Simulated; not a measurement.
# Tc of ZrN (Fm-3m) from its phonons, part 3 of 3

What Tc do the phonons of ZrN (Fm-3m) give, and how does it depend on μ*? The cell shown first is a relaxed one, from steps not shown here.

DFT PBE, scalar-relativistic, plane waves, PAW; PAW set soft_1.

So far, log mean phonon energy ħω_log (meV): step 2 (electron–phonon run: q 4×4×4, k 12×12×12, scattering …) 30.1; step 3 (scattering mesh 20×20×20) 30.2.

**4. Resistivity: q 4×4×4, k 20×20×20, scattering 28×28×28**

The next rung changes the k mesh of the density and its response; the scattering mesh, which samples the Fermi surface.

input.yaml

```yaml
crystal:
  lattice:
    - [0.0, 2.2973749649, 2.2973749649]
    - [2.2973749649, 0.0, 2.2973749649]
    - [2.2973749649, 2.2973749649, 0.0]
  atoms:
    - { symbol: Zr, position: [0.5, 0.5, 0.5] }
    - { symbol: "N", position: [0.0, 0.0, 0.0] }
kpoints:
  mp_grid: { grid: [20, 20, 20] }
hamiltonian:
  xc: pbe
  pseudopotentials: { kind: paw, paw: { folder: soft_1 } }
scf:
  occupations: { method: methfessel_paxton, width: 0.2 }
output:
  eigenvalues: true
phonons:
  method: dfpt
  qmesh: [4, 4, 4]
  temperatures: { t_max: 1000, t_step: 50 }
  qpath:
    path:
      - [[0.0, 0.0, 0.0], [0.5, 0.0, 0.5], [0.625, 0.25, 0.625]]
      - [[0.375, 0.375, 0.75], [0.0, 0.0, 0.0], [0.5, 0.5, 0.5], [0.5, 0.25, 0.75], [0.5, 0.0, 0.5]]
    npoints: 10
  electrical_resistivity:
    mesh: [28, 28, 28]
    temperatures: [20.0, 50.0, 80.0, 100.0, 150.0, 200.0, 273.0, 300.0, 400.0, 500.0, 600.0, 800.0]
  superconductivity: { mesh: [28, 28, 28] }
```

Command:

```sh
$ dft run input.yaml --threads 8 --pin off --max-ram 20480MiB --backend cpu --events-out ev --progress --plain --runs-dir out
```

Numbers of over 12 decimals in the logs are rounded to 6 here.

Log:

```text
[...]
Crystal: 2 atoms, lattice volume = 24.251 Å³
Basis set: ecut = 420 eV, 459 PW (Γ), exchange–correlation on 48×48×48 points (8 copies of the dense FFT grid, shifted against one another)
Bands: 13, of which v1, the nominal top of the filled ones, is band 9 counted from 1 (8 counted from 0)
Symmetry: 48 space group operations
k-points: 256 of 8000
[...]
SCF iter   1: F=—  HF=-4571.421188 eV  |F-HF|=—  |Δ(HF+E_count)|=         —  Δρ=4.37e-2  dr2=5.81e-1  ethr=3.10e-3  ⟨swp⟩=4.9  Hψ=15811  notcnv=0
[...]
SCF iter   9: F=-4571.333792 eV  HF=-4571.333792 eV  |F-HF|=0.00e0  |Δ(HF+E_count)|=  3.64e-12  S|Δr|=    0.00e0  Δρ=4.59e-8  dr2=3.36e-13  ethr=1.00e-12  ⟨swp⟩=5.9  Hψ=12823  notcnv=0
[...]
SCF 1 converged in 9 iterations: F = -4571.333792 eV  dr2 = 3.36e-13
[...]
SCF iter   1: F=—  HF=-4571.421188 eV  |F-HF|=—  |Δ(HF+E_count)|=         —  Δρ=4.37e-2  dr2=5.81e-1  ethr=3.10e-3  ⟨swp⟩=4.9  Hψ=15811  notcnv=0
[...]
SCF iter   9: F=-4571.333792 eV  HF=-4571.333792 eV  |F-HF|=9.09e-13  |Δ(HF+E_count)|=  3.64e-12  S|Δr|=    0.00e0  Δρ=4.58e-8  dr2=3.36e-13  ethr=1.00e-12  ⟨swp⟩=2.0  Hψ=6549  notcnv=0
SCF 2 converged in 9 iterations: F = -4571.333792 eV  dr2 = 3.36e-13
[...]
SCF converged after 9 iterations
[...]
Free energy (F): -4571.333792 eV
[...]
Internal energy: -4571.333449 eV  (E = F + TS)
E sigma→0 (E₀):  -4571.333706 eV
Entropy (-TS):   -0.000342 eV (-0.171 meV/atom)
Fermi energy:    17.558195 eV
[...]
--- Band table (eV; the first three rows and the last of 256) ---
  k-point 0: bands = [... 5 lower, 14.8827, 14.8827, 14.8827, 17.1310, 17.1310, 17.1310, 19.0970, 19.0970]
  k-point 1: bands = [... 5 lower, 14.6532, 14.7277, 14.7277, 17.2100, 17.2100, 17.2144, 19.2874, 19.2874]
  k-point 2: bands = [... 5 lower, 14.0940, 14.3481, 14.3481, 17.3895, 17.4198, 17.4198, 19.7980, 19.7980]
  k-point 255: bands = [... 5 lower, 12.1215, 12.7925, 12.7925, 18.5411, 18.5411, 22.0249, 22.0887, 23.3934]
[...]
ASR residual: 3.508e-5 → 0.000e0 eV/Å²; symmetrization residual: 1.380e-7 eV/Å²
  ASR residual per site (eV/Å²): 3.51e-5 2.49e-5
  Γ frequencies (cm⁻¹): 0.00 0.00 0.00 476.46 476.46 476.46
--- Phonons (arbitrary-q DFPT): 8 irreducible q on the 4×4×4 mesh ---
[...]
interpolated dispersion: 62 rows × 6 modes
[...]
--- Electrical resistivity: potentials and phonons of a 4×4×4 supercell ---
[...]
at the Fermi level of each mesh (of a tensor a third of its trace):
[...]
28×28×28                     0.3374              8.5015    0.7345    0.9704          30.120
       14×14×14                     0.3435              8.3009    0.7450    0.9698          30.293
          7×7×7                     0.3708              8.2241    0.7633    0.9960          30.058
  resistivity on the deck's mesh, µΩ·cm:
[...]
20.00     2.7582e-4              no     2.7582e-4     2.7582e-4     2.7582e-4       1.3324e-3         3.9393e-4
     50.00     1.4799e-1              no     1.4799e-1     1.4799e-1     1.4799e-1       3.3304e-1         1.5179e-1
     80.00      1.0027e0              no      1.0027e0      1.0027e0      1.0027e0        1.4137e0         8.4718e-1
    100.00      1.9155e0              no      1.9155e0      1.9155e0      1.9155e0        2.3459e0          1.5197e0
    150.00      4.6125e0              no      4.6125e0      4.6125e0      4.6125e0        5.0297e0          3.5337e0
    200.00      7.5505e0              no      7.5505e0      7.5505e0      7.5505e0        7.9585e0          5.8094e0
    273.00      1.1937e1              no      1.1937e1      1.1937e1      1.1937e1        1.2318e1          9.2660e0
    300.00      1.3545e1              no      1.3545e1      1.3545e1      1.3545e1        1.3920e1          1.0540e1
    400.00      1.9377e1              no      1.9377e1      1.9377e1      1.9377e1        1.9757e1          1.5168e1
    500.00      2.5040e1              no      2.5040e1      2.5040e1      2.5040e1        2.5463e1          1.9664e1
    600.00      3.0588e1              no      3.0588e1      3.0588e1      3.0588e1        3.1073e1          2.4065e1
    800.00      4.1460e1              no      4.1460e1      4.1460e1      4.1460e1        4.2103e1          3.2687e1
[...]
not converged in the mesh (λ; the resistivity at 20 K by 4.18 %; the resistivity at 50 K by 3.99 %; the resistivity at 80 K by 3.05 %; the resistivity at 100 K by 3.02 %; the resistivity at 150 K by 3.51 %; the resistivity at 200 K by 3.82 %; the resistivity at 273 K by 3.99 %; the resistivity at 300 K by 4.02 %; the resistivity at 400 K by 4.06 %; the resistivity at 500 K by 4.08 %; the resistivity at 600 K by 4.1 [...]
  vibrations of 64 cells: unjudged by the run; compare a larger repeat
[...]
--- Superconductivity: potentials and phonons of a 4×4×4 supercell ---
           mesh         λ    ħω_log (meV)  μ* declared at (meV)
       28×28×28    0.7345          30.120               38.589
       14×14×14    0.7450          30.293               38.731
          7×7×7    0.7633          30.058               38.399
  λ by the species' shares of the modes' patterns: Zr 0.4777, N 0.2568
[...]
0.08     15.730        16.477        15.277        15.323        15.797        15.834         15.838
      0.10     13.617        14.202        12.885        12.924        13.401        13.434         13.437
      0.12     11.612        12.066        10.705        10.737        11.212        11.240         11.242
      0.13     10.655        11.053         9.697         9.726        10.197        10.223         10.225
      0.14      9.731        10.079         8.744         8.770         9.235         9.260          9.261
      0.16      7.989         8.252         7.006         7.027         7.475         7.497          7.497
      0.20      4.983         5.123         4.197         4.211         4.605         4.621          4.620
[...]
vibrations of 64 cells: unjudged by the run; compare a larger repeat
[...]
```

It took 8.3 min on 8 threads of Arm Neoverse V1, shared host; peak memory 5.6 GiB.

This step gave:

* zero point energy: 0.1199 eV/cell
* highest frequency, solved or plainly interpolated: 501.2 cm⁻¹
* Debye temperature (second moment): 661 K
* resistivity at 300 K: 13.55 μΩ cm
* coupling constant λ: 0.7345
* density of states at the Fermi level: 0.3374 states/eV a spin and cell
* log mean phonon energy ħω_log: 30.12 meV
* transport coupling constant λ_tr: 0.9704, 0.9704, 0.9704 (xx, yy, zz)
* Drude plasma energy: 8.502, 8.502, 8.502 eV (xx, yy, zz)
* resistivity times mean free path: 7.009, 7.009, 7.009 × 10⁻¹⁶ Ω m² (xx, yy, zz)
* second-moment phonon energy ħω₂: 38.59 meV
* coupling λ by branch: 0.206, 0.0995, 0.176, 0.0856, 0.0869, 0.08 (branches by rank of frequency)

Transition temperatures:

```
  μ*  McMillan Tc (K)  Allen–Dynes Tc (K)  isotropic Fermi-surface Tc (K)  isotropic full bandwidth Tc (K)  anisotropic Fermi-surface Tc (K)  anisotropic full bandwidth Tc (K)  anisotropic narrow window Tc (K)
0.08             15.7                16.5                            15.3                             15.3                              15.8                               15.8                              15.8
 0.1             13.6                14.2                            12.9                             12.9                              13.4                               13.4                              13.4
0.12             11.6                12.1                            10.7                             10.7                              11.2                               11.2                              11.2
0.13             10.7                11.1                             9.7                             9.73                              10.2                               10.2                              10.2
0.14             9.73                10.1                            8.74                             8.77                              9.24                               9.26                              9.26
0.16             7.99                8.25                            7.01                             7.03                              7.48                                7.5                               7.5
 0.2             4.98                5.12                             4.2                             4.21                               4.6                               4.62                              4.62
```

The Eliashberg function α²F has structure finer than the step of the table below, so its rows give means over 2.5 meV, whole bins alone (the curve runs from 0.241 to 61.5 meV). Peaks (meV: height): α²F 18.09: 0.805, 26.28: 0.986, 57.63: 1.23, 60.04: 1.83; α²F tr 18.09: 1.04, 26.28: 1.53, 57.15: 1.55, 60.04: 2.12.

Table of Eliashberg function α²F by phonon energy; means over each step:

```
phonon energy (meV)      α²F   α²F tr
                2.5   1.1e-4   2.7e-6
                5.0   7.9e-4   1.5e-4
                7.5  0.00223   5.6e-4
               10.0  0.00504  0.00177
               12.5   0.0117  0.00529
               15.0   0.0333   0.0210
               17.5    0.402    0.512
               20.0    0.403    0.660
               22.5    0.324    0.479
               25.0    0.521    0.765
               27.5    0.390    0.543
               30.0  0.00234  0.00300
               32.5        0        0
               35.0        0        0
               37.5        0        0
               40.0        0        0
               42.5        0        0
               45.0        0        0
               47.5        0        0
               50.0        0        0
               52.5        0        0
               55.0    0.476    0.603
               57.5     1.17     1.43
               60.0     1.16     1.25
```

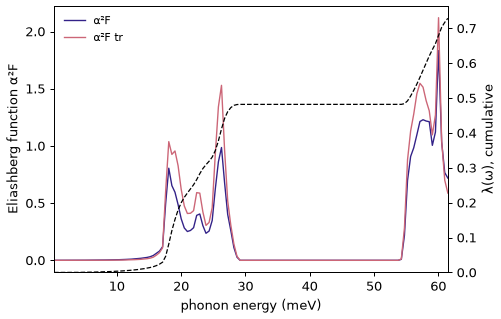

Eliashberg function α²F, plotted against phonon energy. The dashed line is the running λ.

The Eliashberg function α²F has structure finer than the step of the table below, so its rows give means over 2.5 meV, whole bins alone (the curve runs from 0.241 to 61.5 meV). Peaks (meV: height): α²F 18.09: 0.805, 26.28: 0.986, 57.63: 1.23, 60.04: 1.83; Zr 18.09: 0.798, 22.91: 0.396, 26.28: 0.967; N 57.63: 1.19, 60.04: 1.80.

The Eliashberg function α²F by phonon energy; means over each step:

```
phonon energy (meV)      α²F       Zr        N
                2.5   1.1e-4   1.1e-4   2.7e-6
                5.0   7.9e-4   6.9e-4   1.1e-4
                7.5  0.00223  0.00195   2.8e-4
               10.0  0.00504  0.00444   5.6e-4
               12.5   0.0117   0.0106  0.00112
               15.0   0.0333   0.0313  0.00202
               17.5    0.402    0.397  0.00466
               20.0    0.403    0.393  0.00973
               22.5    0.324    0.316  0.00776
               25.0    0.521    0.509   0.0122
               27.5    0.390    0.384  0.00672
               30.0  0.00234  0.00233        0
               32.5        0        0        0
               35.0        0        0        0
               37.5        0        0        0
               40.0        0        0        0
               42.5        0        0        0
               45.0        0        0        0
               47.5        0        0        0
               50.0        0        0        0
               52.5        0        0        0
               55.0    0.476   0.0161    0.460
               57.5     1.17   0.0337     1.14
               60.0     1.16   0.0243     1.13
```

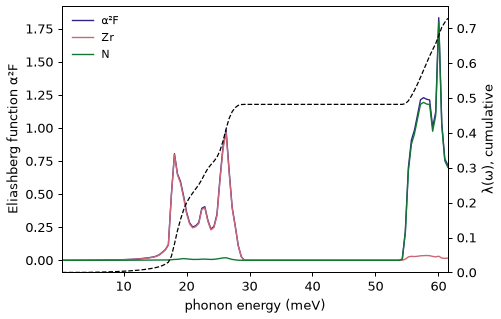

Eliashberg function α²F, plotted against phonon energy. The dashed line is the running λ.

Anisotropic full-bandwidth solution, weighted at the Fermi level. Gaps:

```
 mu*  T (K)  mean gap (meV)  5 % (meV)  95 % (meV)  mean Z
 0.1   3.36            2.09       1.61        2.39    1.73
 0.1   6.72               2       1.54        2.29    1.73
 0.1   10.1            1.63       1.25        1.86    1.73
 0.1   12.1            1.11       0.85        1.26    1.73
0.13   2.56            1.56       1.17        1.81    1.73
0.13   5.11            1.49       1.12        1.73    1.73
0.13   7.67            1.21      0.912         1.4    1.73
0.13    9.2           0.824       0.62       0.951    1.73
0.16   1.87            1.13      0.825        1.32    1.73
0.16   3.75            1.08      0.789        1.26    1.73
0.16   5.62           0.875       0.64        1.02    1.73
0.16   6.75           0.593      0.435       0.692    1.73
```

The dTc/da2F by phonon energy:

```
phonon energy (meV)  dTc/da2F (K/meV)
                2.5                 -
                5.0              4.38
                7.5              4.56
               10.0              4.39
               12.5              4.13
               15.0              3.86
               17.5              3.60
               20.0              3.37
               22.5              3.15
               25.0              2.96
               27.5              2.78
               30.0              2.63
               32.5              2.48
               35.0              2.35
               37.5              2.23
               40.0              2.12
               42.5              2.02
               45.0              1.92
               47.5              1.84
               50.0              1.76
               52.5              1.69
               55.0              1.62
               57.5              1.55
               60.0              1.49
```

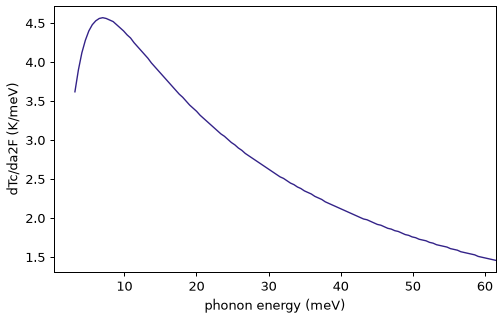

dTc/da2F, plotted against phonon energy.

Table of share of the Fermi-level states by lambda of a state:

```
lambda of a state  share of the Fermi-level states
            0.495                           1.0e-4
            0.514                           0.0011
            0.532                           0.0157
            0.550                           0.0437
            0.569                           0.0395
            0.587                           0.0183
            0.606                            0.017
            0.624                           0.0019
            0.643                           0.0098
            0.661                           0.0098
            0.680                           0.0562
            0.698                           0.0887
            0.716                            0.120
            0.735                            0.104
            0.753                            0.117
            0.772                           0.0871
            0.790                           0.0621
            0.809                           0.0422
            0.827                           0.0295
            0.846                            0.047
            0.864                           0.0402
            0.882                           0.0205
            0.901                           0.0158
            0.919                           0.0127
```

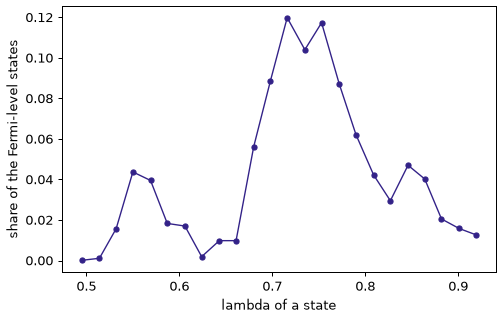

Share of the Fermi-level states, plotted against lambda of a state.

**5. Results**

```json
{"meshes": "q 4×4×4, k 20×20×20, scattering 28×28×28", "coupling constant λ": "0.735", "log mean phonon energy ħω_log": "30.1 meV", "Allen–Dynes Tc at μ* = 0.1": "14.2 K", "Allen–Dynes Tc at μ* = 0.13": "11.1 K", "anisotropic Eliashberg Tc at μ* = 0.1": "13.4 K", "anisotropic Eliashberg Tc at μ* = 0.13": "10.2 K"}
```

In words: In the last run (PBE, q 4×4×4, k 20×20×20, scattering 28×28×28), with λ = 0.73 and ħω_log = 30.1 meV, Tc at μ* = 0.13 is 11 K by McMillan's formula, 11 K by Allen and Dynes's and 10 K by the anisotropic Eliashberg equations. Raising μ* from 0.10 to 0.16 lowers the Allen–Dynes value from 14 to 8.2 K. The mean gap at a quarter of Tc gives 2Δ/k_B Tc = 3.55, against 3.53 in weak-coupling theory. The gap spreads from 1.2 to 1.8 meV over nine tenths of the Fermi surface. By the run's own test λ is not converged in the fine mesh: it moves by 1 % between the two finest, and by up to 6 % in the other runs. The run's transport test calls it not converged in the mesh; ρ(300 K) moves by 4 % in the component that moves most. Over the runs, λ takes the values 0.752, 0.745 and 0.735, in the order shown. μ* is a typed number, phonons are harmonic, and spin fluctuations are left out; at μ* = 0.13 McMillan's formula turns 1 % in λ into about 2.7 % in Tc.

[Logs are printed without paths, hosts, clocks, repeated set-up lines and the standing remarks that a program may print on its own settings, such as how far it seeks lower states.]

[Hosts, paths, dates, database ids (printed as entryN), source tags and the programs' standing remarks are cut or masked in the printed files.]
